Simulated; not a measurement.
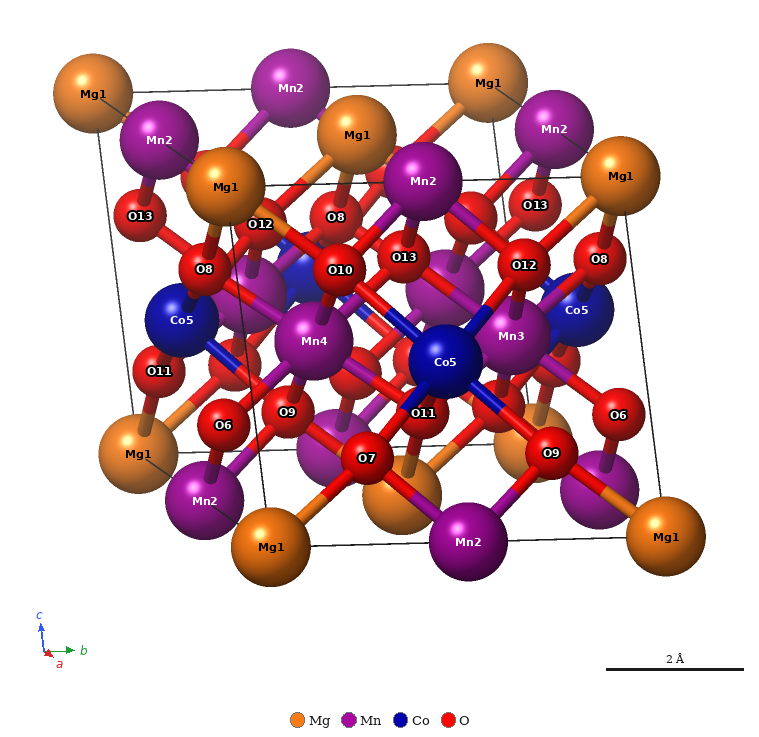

Fig. 1: The structure (ball-and-stick view of the cell 2 times as large as that of the calculation, set on its symmetry axes, seen slightly off an axis; atoms are numbered from 1 in the order of the input).

MgMn3CoO8: field-gradient calculation (part 1 of 2)

The run: field-gradient calculation of MgMn3CoO8 (C2/m, 13 atoms in the cell). Method and program: DFT, PBE, plane-wave PAW, default files, scalar-relativistic, spin-polarised.

The structure derives from a Materials Project entry. It belongs to a series of runs on one base structure; here: antiparallel start moments. Figures and captions count atoms from 1; the log counts them from 0 in places.

### The input
```yaml
crystal:
  lattice:
    - [5.0502051084, -2.9551753296, 0.0]
    - [5.0502051084, 2.9551753296, 0.0]
    - [-3.4583933328, 0.0, 4.8698793763]
  atoms:
    - { symbol: Mg, position: [0.0, 0.0, 0.0] }
    - { symbol: Mn, position: [0.5, 0.5, 0.0], spin: 3.0 }
    - { symbol: Mn, position: [0.0, 0.5, 0.5], spin: -3.0 }
    - { symbol: Mn, position: [0.5, 0.0, 0.5], spin: 3.0 }
    - { symbol: Co, position: [0.5, 0.5, 0.5], spin: 3.0 }
    - { symbol: O, position: [0.737432, 0.737432, 0.270547] }
    - { symbol: O, position: [0.750399, 0.28333, 0.243146] }
    - { symbol: O, position: [0.7439315, 0.7439315, 0.704661] }
    - { symbol: O, position: [0.28333, 0.750399, 0.243146] }
    - { symbol: O, position: [0.71667, 0.249601, 0.756854] }
    - { symbol: O, position: [0.2560685, 0.2560685, 0.295339] }
    - { symbol: O, position: [0.249601, 0.71667, 0.756854] }
    - { symbol: O, position: [0.262568, 0.262568, 0.729453] }
magnetization:
  spin_polarized: true
kpoints:
  mp_grid: { grid: [5, 5, 5] }
scf:
  occupations: { method: fermi_dirac, width: 0.02 }
hamiltonian:
  xc: pbe
  pseudopotentials: { kind: paw }
output:
  forces: true
  stress: true
  populations: true
  efg:
    quadrupole_moments_barn: { Mg: 0.1994, Mn: 0.33, Co: 0.42, O: -0.02558 }
    contact_densities: true
```

Run as:
```bash
dft run input.yaml --threads 1 --pin off --max-ram 3072MiB --backend cpu --events-out ev --progress --plain --runs-dir out
```

### What the program printed
```
Engine: dft, aarch64-unknown-linux-gnu
Pseudopotentials: kind: paw
Pseudopotential: Mg, paw, valence charge 10, recommended cutoff 420 eV (normal), Mg.paw
Pseudopotential: Mn, paw, valence charge 15, recommended cutoff 420 eV (normal), Mn.paw
Pseudopotential: Co, paw, valence charge 17, recommended cutoff 420 eV (normal), Co.paw
Pseudopotential: O, paw, valence charge 6, recommended cutoff 420 eV (normal), O.paw
Functional definition: PBE
  parameter kappa = 0.804
  parameter beta = 0.06672455060314922
  exchange = pbe_x(kappa = kappa, mu = beta*pi^2/3)
  correlation = pbe_c(beta = beta)
Crystal: 13 atoms, lattice volume = 145.359 Å³
Basis set: ecut = 420 eV, 2797 PW (Γ), exchange–correlation on 80×80×80 points (8 copies of the dense FFT grid, shifted against one another)
Bands: 80, of which v1, the nominal top of the filled ones, is band 60 counted from 1 (59 counted from 0)
Symmetry: 2 space group operations
Space group: P-1 (ITA 2), of the structure as read, at distance tolerance 5.3e-5 Å
Magnetic group: BNS 2.4 (UNI 4), of the structure as read, at distance tolerance 5.3e-5 Å
k-points: 63 of 125
Non-local potential: Mg, projectors of the file, l = 0: 3, l = 1: 2, l = 2: 1
Non-local potential: Mn, projectors of the file, l = 0: 3, l = 1: 2, l = 2: 3, l = 3: 1
Non-local potential: Co, projectors of the file, l = 0: 3, l = 1: 2, l = 2: 3, l = 3: 1
Non-local potential: O, projectors of the file, l = 0: 2, l = 1: 2, l = 2: 1
PAW form: soft (Blöchl's): semilocal exchange-correlation on the pseudo side does not see the compensation charge
PAW one-centre angular grid: Mg, 110 points (default); XC on 64 Gauss nodes
PAW one-centre angular grid: Mn, 590 points (default); XC on 64 Gauss nodes
PAW one-centre angular grid: Co, 590 points (default); XC on 64 Gauss nodes
PAW one-centre angular grid: O, 110 points (default); XC on 64 Gauss nodes
Initial density: superposition of atomic densities (chi_scale 0.1, normalization cell, long waves kept (reshape's long-wave potential 0.11 eV rms))
Starting moments: Σ|m| = 12 μB on 4 of 13 sites
Initial wavefunctions: pseudopotential atomic-orbital guess
Functional: x = pbe(κ = 0.804, μ = 0.2195149727645171), c = pbe(β = 0.06672455060314922)
SCF iter   1: F=—  HF=-23287.140229 eV  |F-HF|=—  |Δ(HF+E_count)|=         —  Δρ=6.87e-2 (↑6.79e-2 ↓6.87e-2)  dr2=1.97e1  dr2_m=1.35e0  M=5.865 μB ∫|m|=12.037 μB  β_m=0.30  ethr=3.10e-3  ⟨swp⟩=6.3  Hψ=35578  notcnv=0  defer=564
Mixer restart at iter 1: flushing history
preconditioner: auto → Kerker (q_TF=auto, 2.642 Å⁻¹)  [metal: Δε(μ)=0.003 eV  Ē_g=11.142 eV  σ=0.020 eV  W_gap=0.04  n_scr=58 (ndim 8)  ℏωp=27.5 eV  f_vac=0.090  D(μ)=9.26/eV (n_scr^D=108)]
spin=Collinear: Kerker preconditioning applied to the charge; magnetization (m = ρ↑ − ρ↓) channel mixes plain (no charge-response kernel on spin).
SCF iter   2: F=—  HF=-23288.053717 eV  |F-HF|=—  |Δ(HF+E_count)|=   9.13e-1  Δρ=3.53e-2 (↑3.53e-2 ↓3.18e-2)  dr2=5.21e0  dr2_m=5.87e-1  M=6.000 μB ∫|m|=12.194 μB  β_m=0.39  ethr=3.10e-3  ⟨swp⟩=3.0  Hψ=21383  notcnv=0  defer=1318
SCF iter   3: F=—  HF=-23288.188124 eV  |F-HF|=—  |Δ(HF+E_count)|=   1.34e-1  Δρ=1.79e-2 (↑1.79e-2 ↓1.77e-2)  dr2=2.31e0  dr2_m=1.36e-1  M=6.000 μB ∫|m|=12.140 μB  β_m=0.56  ethr=3.10e-3  ⟨swp⟩=2.1  Hψ=12375  notcnv=0  defer=1302
SCF iter   4: F=—  HF=-23287.843744 eV  |F-HF|=—  |Δ(HF+E_count)|=   3.44e-1  Δρ=9.00e-3 (↑7.82e-3 ↓9.00e-3)  dr2=6.25e-1  dr2_m=1.35e-2  M=6.000 μB ∫|m|=12.119 μB  β_m=0.71  ethr=1.92e-3  ⟨swp⟩=3.3  Hψ=17522  notcnv=0  defer=1325
SCF iter   5: F=—  HF=-23287.769263 eV  |F-HF|=—  |Δ(HF+E_count)|=   7.45e-2  Δρ=7.63e-3 (↑6.86e-3 ↓7.63e-3)  dr2=2.91e-1  dr2_m=3.69e-3  M=6.000 μB ∫|m|=12.098 μB  β_m=0.69  ethr=5.21e-4  ⟨swp⟩=2.7  Hψ=18282  notcnv=0  defer=1266
SCF iter   6: F=—  HF=-23287.899510 eV  |F-HF|=—  |Δ(HF+E_count)|=         —  Δρ=1.62e-2 (↑2.68e-3 ↓1.62e-2)  dr2=1.06e-1  dr2_m=8.96e-2  M=6.000 μB ∫|m|=12.106 μB  β_m=1.00  ethr=2.43e-4  ⟨swp⟩=3.0  Hψ=16388  notcnv=0  defer=1266
Mixer restart at iter 6: flushing history
SCF iter   7: F=—  HF=-23287.833751 eV  |F-HF|=—  |Δ(HF+E_count)|=   6.58e-2  Δρ=3.97e-3 (↑1.36e-3 ↓3.97e-3)  dr2=3.33e-2  dr2_m=4.85e-3  M=6.000 μB ∫|m|=12.113 μB  β_m=0.69  ethr=4.17e-5  ⟨swp⟩=2.6  Hψ=20094  notcnv=0  defer=1320
SCF iter   8: F=—  HF=-23287.837945 eV  |F-HF|=—  |Δ(HF+E_count)|=   4.19e-3  Δρ=1.68e-3 (↑1.51e-3 ↓1.68e-3)  dr2=1.51e-2  dr2_m=9.44e-4  M=6.000 μB ∫|m|=12.121 μB  β_m=0.84  ethr=2.77e-5  ⟨swp⟩=2.0  Hψ=12897  notcnv=0  defer=1354
SCF iter   9: F=—  HF=-23287.841193 eV  |F-HF|=—  |Δ(HF+E_count)|=   3.25e-3  Δρ=1.55e-3 (↑9.31e-4 ↓1.55e-3)  dr2=1.05e-2  dr2_m=2.88e-4  M=6.000 μB ∫|m|=12.117 μB  β_m=0.86  ethr=1.26e-5  ⟨swp⟩=2.1  Hψ=18887  notcnv=0  defer=1354
SCF iter  10: F=—  HF=-23287.842365 eV  |F-HF|=—  |Δ(HF+E_count)|=   1.17e-3  Δρ=1.57e-3 (↑6.38e-4 ↓1.57e-3)  dr2=5.54e-3  dr2_m=4.59e-4  M=6.000 μB ∫|m|=12.124 μB  β_m=0.93  ethr=8.73e-6  ⟨swp⟩=2.1  Hψ=18825  notcnv=0  defer=1354
SCF iter  11: F=—  HF=-23287.843123 eV  |F-HF|=—  |Δ(HF+E_count)|=   7.58e-4  Δρ=9.15e-4 (↑9.15e-4 ↓7.43e-4)  dr2=2.89e-3  dr2_m=1.35e-4  M=6.000 μB ∫|m|=12.126 μB  β_m=0.74  ethr=4.61e-6  ⟨swp⟩=2.0  Hψ=19717  notcnv=0  defer=1384
SCF iter  12: F=—  HF=-23287.842802 eV  |F-HF|=—  |Δ(HF+E_count)|=   3.21e-4  Δρ=5.58e-4 (↑1.64e-4 ↓5.58e-4)  dr2=3.34e-4  dr2_m=7.83e-5  M=6.000 μB ∫|m|=12.124 μB  β_m=0.87  ethr=2.41e-6  ⟨swp⟩=2.0  Hψ=17795  notcnv=0  defer=1384
SCF iter  13: F=—  HF=-23287.842997 eV  |F-HF|=—  |Δ(HF+E_count)|=   1.95e-4  Δρ=2.72e-4 (↑1.04e-4 ↓2.72e-4)  dr2=1.04e-4  dr2_m=1.69e-5  M=6.000 μB ∫|m|=12.124 μB  β_m=0.93  ethr=2.79e-7  ⟨swp⟩=2.0  Hψ=17853  notcnv=0  defer=1383
SCF iter  14: F=—  HF=-23287.843033 eV  |F-HF|=—  |Δ(HF+E_count)|=   3.59e-5  Δρ=1.72e-4 (↑9.38e-5 ↓1.72e-4)  dr2=4.26e-5  dr2_m=8.20e-6  M=6.000 μB ∫|m|=12.125 μB  β_m=0.97  ethr=8.63e-8  ⟨swp⟩=2.0  Hψ=17745  notcnv=0  defer=1384
SCF iter  15: F=—  HF=-23287.843225 eV  |F-HF|=—  |Δ(HF+E_count)|=   1.92e-4  Δρ=1.50e-4 (↑6.24e-5 ↓1.50e-4)  dr2=3.46e-5  dr2_m=5.29e-6  M=6.000 μB ∫|m|=12.125 μB  β_m=0.98  ethr=3.55e-8  ⟨swp⟩=2.0  Hψ=17924  notcnv=0  defer=1383
SCF iter  16: F=—  HF=-23287.843239 eV  |F-HF|=—  |Δ(HF+E_count)|=   1.44e-5  Δρ=9.29e-5 (↑4.59e-5 ↓9.29e-5)  dr2=1.23e-5  dr2_m=2.13e-6  M=6.000 μB ∫|m|=12.125 μB  β_m=0.99  ethr=2.89e-8  ⟨swp⟩=2.0  Hψ=17647  notcnv=0  defer=1384
SCF iter  17: F=—  HF=-23287.843252 eV  |F-HF|=—  |Δ(HF+E_count)|=   1.21e-5  Δρ=7.54e-5 (↑2.84e-5 ↓7.54e-5)  dr2=7.08e-6  dr2_m=1.34e-6  M=6.000 μB ∫|m|=12.125 μB  β_m=1.00  ethr=1.03e-8  ⟨swp⟩=2.0  Hψ=17663  notcnv=0  defer=1383
SCF iter  18: F=—  HF=-23287.843256 eV  |F-HF|=—  |Δ(HF+E_count)|=   4.03e-6  Δρ=3.79e-5 (↑9.36e-6 ↓3.79e-5)  dr2=9.11e-7  dr2_m=4.45e-7  M=6.000 μB ∫|m|=12.125 μB  β_m=1.00  ethr=5.90e-9  ⟨swp⟩=2.0  Hψ=17671  notcnv=0  defer=1383
SCF iter  19: F=—  HF=-23287.843258 eV  |F-HF|=—  |Δ(HF+E_count)|=   2.49e-6  Δρ=2.76e-5 (↑9.97e-6 ↓2.76e-5)  dr2=8.55e-7  dr2_m=2.16e-7  M=6.000 μB ∫|m|=12.125 μB  β_m=1.00  ethr=7.59e-10  ⟨swp⟩=2.5  Hψ=17984  notcnv=0  defer=1383
SCF iter  20: F=—  HF=-23287.843259 eV  |F-HF|=—  |Δ(HF+E_count)|=   6.23e-7  Δρ=2.20e-5 (↑1.18e-5 ↓2.20e-5)  dr2=7.48e-7  dr2_m=1.42e-7  M=6.000 μB ∫|m|=12.125 μB  β_m=1.00  ethr=7.12e-10  ⟨swp⟩=2.0  Hψ=17653  notcnv=0  defer=1383
SCF iter  21: F=—  HF=-23287.843259 eV  |F-HF|=—  |Δ(HF+E_count)|=   8.02e-7  Δρ=1.90e-5 (↑1.11e-5 ↓1.90e-5)  dr2=8.73e-7  dr2_m=6.35e-8  M=6.000 μB ∫|m|=12.125 μB  β_m=0.95  ethr=6.24e-10  ⟨swp⟩=2.4  Hψ=17847  notcnv=0  defer=1383
SCF iter  22: F=—  HF=-23287.843259 eV  |F-HF|=—  |Δ(HF+E_count)|=   3.05e-8  Δρ=6.79e-6 (↑4.17e-6 ↓6.79e-6)  dr2=1.72e-7  dr2_m=1.46e-8  M=6.000 μB ∫|m|=12.125 μB  β_m=0.98  ethr=6.24e-10  ⟨swp⟩=2.0  Hψ=17751  notcnv=0  defer=1382
SCF iter  23: F=—  HF=-23287.843260 eV  |F-HF|=—  |Δ(HF+E_count)|=   4.57e-8  Δρ=5.19e-6 (↑3.76e-6 ↓5.19e-6)  dr2=1.01e-7  dr2_m=3.58e-9  M=6.000 μB ∫|m|=12.125 μB  β_m=0.88  ethr=1.43e-10  ⟨swp⟩=2.0  Hψ=17325  notcnv=0  defer=1383
SCF iter  24: F=-23287.843260 eV  HF=-23287.843260 eV  |F-HF|=1.22e-8  |Δ(HF+E_count)|=   4.02e-9  Δρ=3.87e-6 (↑1.38e-6 ↓3.87e-6)  dr2=2.89e-8  dr2_m=4.32e-9  M=6.000 μB ∫|m|=12.125 μB  ethr=8.33e-11  ⟨swp⟩=11.0  Hψ=49539  notcnv=0
SCF 1 converged in 24 iterations: F = -23287.843260 eV  dr2 = 2.89e-8
  greatest PAW one-centre occupation: 1.004 electrons in one spin orbital (limit 2), on the Co atom at site 4 (counted from 0), in its partial waves of l = 1
```

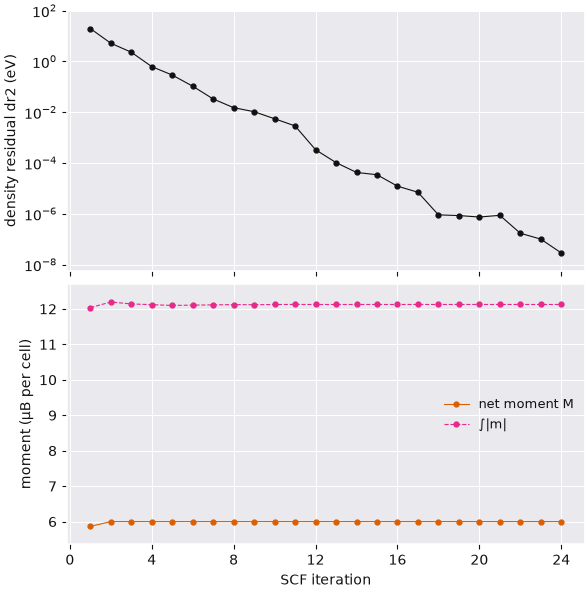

Fig. 2: Convergence of the self-consistent field: density residual dr2 and magnetic moment against the SCF iteration. The residual falls almost steadily, with no more than small rises. The net moment goes from 5.9 to 6.0 μB per cell.

```
WARN: an SCF from ferrimagnetic starting moments (0.00, -3.00, -3.00, -3.00, 3.00, 0.00, 0.00, 0.00, 0.00, 0.00, 0.00, 0.00, 0.00 Bohr magnetons, atom by atom) was not made, by what the run has read of turns of its moments that order reads lower: the deck asks for what bars it, or types moments that do (magnetization.spin_polarized, in the input reference, names some of the keys), or the run goes by scf.lower_state_search: light, the default, which as a rule tries one only behind a close that has lost an order of both signs, or on which an open d or half-filled 4f shell of a PAW file has lost a moment that was set nearer to Hund's than to what is left; or, under a Hubbard U, one that names an f shell that the input leaves bare beside given moments, or a larger moment for a shell of low spin that is given one. standard, with a start from the atoms, tries one behind each close (in a relaxation, ahead of its steps or at their end). To set out from that order, type those moments (crystal.atoms[].spin; where shells were raised to Hund's moment, beside crystal.symmetry.detect: false) under scf.lower_state_search: light. The bands of the close that named these starting moments, or of the one ahead of a search that led to it (under cold or Methfessel-Paxton smearing those of the Gaussian ahead of it) read a cost of -120.59 meV for the turn to them, carried on from a small turn (-120.59 by the pairs of d shells alone)
SCF converged after 24 iterations
Magnetization: 6.0000 μB (63.0000 up, 57.0000 down)
Absolute magnetization: 12.1620 μB (∫|ρ↑−ρ↓|, with the PAW one-centre terms)
Spin contamination: 3.0098 ħ² per cell (⟨S²⟩ above its minimum at these occupations)
Per-site moments (μB) at R_I (Å): [(0.0099958476480012, 0.8585593686369286), (2.4682281119361393, 0.7995337695917719), (-2.4517629395789315, 0.7960931703988342), (2.4456427791663002, 0.7960931703988342), (2.5377953249061287, 0.8328957122395187), (-8.346803917173642e-5, 0.8119863825941486), (0.0617510385851394, 0.7960931703988342), (0.06925290159261428, 0.8007313028723949), (0.07430467706871775, 0.7960931703988342), (0.07430467706871778, 0.7960931703988343), (0.06925290159261407, 0.8007313028723949), (0.06175103858513947, 0.7960931703988343), (-8.34680391718363e-5, 0.8119863825941485)]
Free energy (F): -23287.843260 eV
Harris-Foulkes:  -23287.843260 eV  (|F-HF|=1.22e-8)
Internal energy: -23287.842285 eV  (E = F + TS)
E sigma→0 (E₀):  -23287.842772 eV
Entropy (-TS):   -0.000975 eV (-0.075 meV/atom)
Fermi energy:    8.682907 eV
--- Per-component energies (eV) ---
  E_band       = -1813.853271
  E_kinetic    = 2811.365516
  E_local      = -16887.373126  (includes V_loc(G=0)·N_el)
  E_nonlocal   = 1657.206660
  E_hartree    = 6849.905359
  E_xc         = -1112.688251
  E_vxc        = -1423.367272  (∫ρ·V_xc dr)
  E_paw        = -6959.212870  (= ΣΔE_a)
  E_vpaw       = -1671.516438  (= ΣTr[D̂ρ^β])
  E_aug_tail   = 0.019417  (compensation charges beyond the density's cutoff)
  E_ewald      = -9647.064989
  E_smearing   = -0.000975  (= −TS)
  E_closure    = 0.000000  (closes the sum)
  Σ components = -23287.843260   (vs F -23287.843260, Δ=0.00e0)
```

Timing: the run behind this (13 atoms in its input) took 10 min of wall time on one thread of Arm Neoverse N1, with a peak memory of 1.2 GiB. The host was shared, so the time is rough. The program was a development build.
